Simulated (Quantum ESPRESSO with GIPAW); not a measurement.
# Which form of Al(OH)3? 1H NMR of its polymorphs

All values are calculated: GIPAW with PBEsol, plane-wave PAW files from pslibrary 1.0.0 recipes, without spin-orbit coupling (Quantum ESPRESSO with GIPAW, a patched development version). To turn shieldings into shifts, lines fitted to measured solids are used. 1H: δ = (29.71 − σ) / 1.204, zero at TMS, fitted to 11 measured values, from Ca(BH4)2, Ca(OH)2, CsH2PO4, LiBH4, LiH, MgH2, NaH, NaOH and NH4H2PO4, with a scatter of 0.61 ppm r.m.s., with σ taken with the shape term of a sphere. Kinds of site that fitted badly were split off after the misses were seen, so the scatter is that of the points kept. Spans are on the shift scale, from tensors without the shape term.

Some cells are computed entries of the Materials Project and may be hypothetical forms.

2 structures of Al(OH)3 from crystal databases, some of which may be hypothetical or stable only far from ambient conditions:

| form | space group | atoms in the primitive cell | its edges (Å) | geometry | H sites |
| --- | --- | --- | --- | --- | --- |
| A | P-1 | 14 | 5.04, 5.09, 5.36 | atoms relaxed | bound to O, H bond to O at 1.83 Å (2 atoms); bound to O, H bond to O at 2.36 Å (2 atoms); bound to O, H bond to O at 2.26 Å (2 atoms) |
| B | Cm | 14 | 5.17, 5.17, 4.79 | atoms relaxed | bound to O, H bond to O at 1.93 Å (2 atoms); bound to O, H bond to O at 2.11 Å (1 atom); bound to O (1 atom); bound to O (2 atoms) |

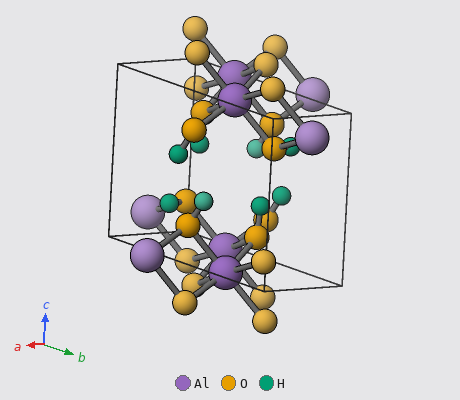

Form A (aluminium purple, oxygen orange, hydrogen teal). Some periodic images of atoms are drawn too.

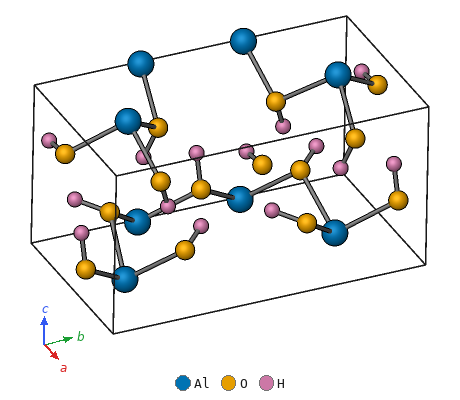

Form B (aluminium blue, oxygen orange, hydrogen pink). Some periodic images of atoms are drawn too.

One of them gives these 1H lines:

| δ_iso (ppm) | relative area | span (ppm) |
| --- | --- | --- |
| 3.93 | 2 | 18.90 |
| 3.26 | 1 | 16.57 |
| 2.56 | 1 | 13.40 |
| 1.71 | 2 | 12.67 |

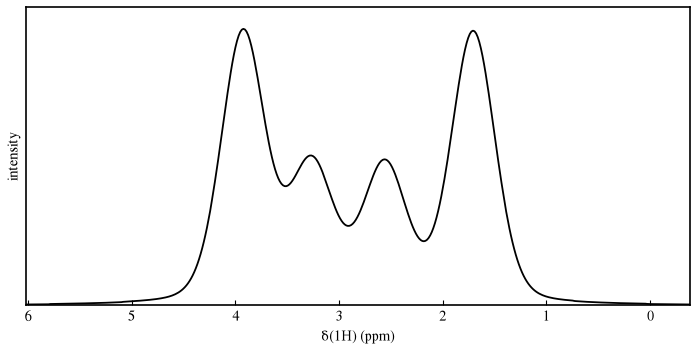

Simulated spectrum: 1H MAS at 30 kHz, 9.4 T (400.2 MHz), lines broadened by 0.5 ppm; rigid lattice, with dipolar and J couplings left out. Lines over 1.5 % of the strongest (ppm: area): 3.93: 1.00, 3.26: 0.50, 2.56: 0.50, 1.71: 1.00.

**Question.** Which form is it?

Form B (Cm). The calculated lines of all forms:

| form | δ_iso (ppm) | relative area | span (ppm) |
| --- | --- | --- | --- |
| A | 4.88 | 1 | 22.01 |
| A | 2.79 | 1 | 13.54 |
| A | 1.45 | 1 | 13.54 |
| B | 3.93 | 2 | 18.90 |
| B | 3.26 | 1 | 16.57 |
| B | 2.56 | 1 | 13.40 |
| B | 1.71 | 2 | 12.67 |

What tells it apart: from A, the number of sites (4 against 3).

Measured cost of this study's runs, whether or not they are used above (PBEsol, AlH3O3, 14 atoms, cutoff 55 Ry), on shared hosts:

| program | run | k-mesh | hardware | wall time |
| --- | --- | --- | --- | --- |
| Quantum ESPRESSO's pw.x | SCF | 4×4×4 | 4 MPI ranks of Arm Neoverse N1 | 2.2 min |
| Quantum ESPRESSO's gipaw.x | NMR shieldings | 4×4×4 | 4 MPI ranks of Arm Neoverse N1 | 14 min |
| Quantum ESPRESSO's pw.x | SCF | 4×5×4 | 4 MPI ranks of Arm Neoverse V1 | 2.4 min |
| Quantum ESPRESSO's gipaw.x | NMR shieldings | 4×5×4 | 4 MPI ranks of Arm Neoverse V1 | 15 min |

Each time is that of one step. Some steps read the files of earlier runs, which need not all be listed here.

[Hosts, paths, dates, database ids (printed as entryN), source tags and the programs' standing remarks are cut or masked in the printed files.]

[This study's Quantum ESPRESSO runs used a patched development version (8.0dev).]
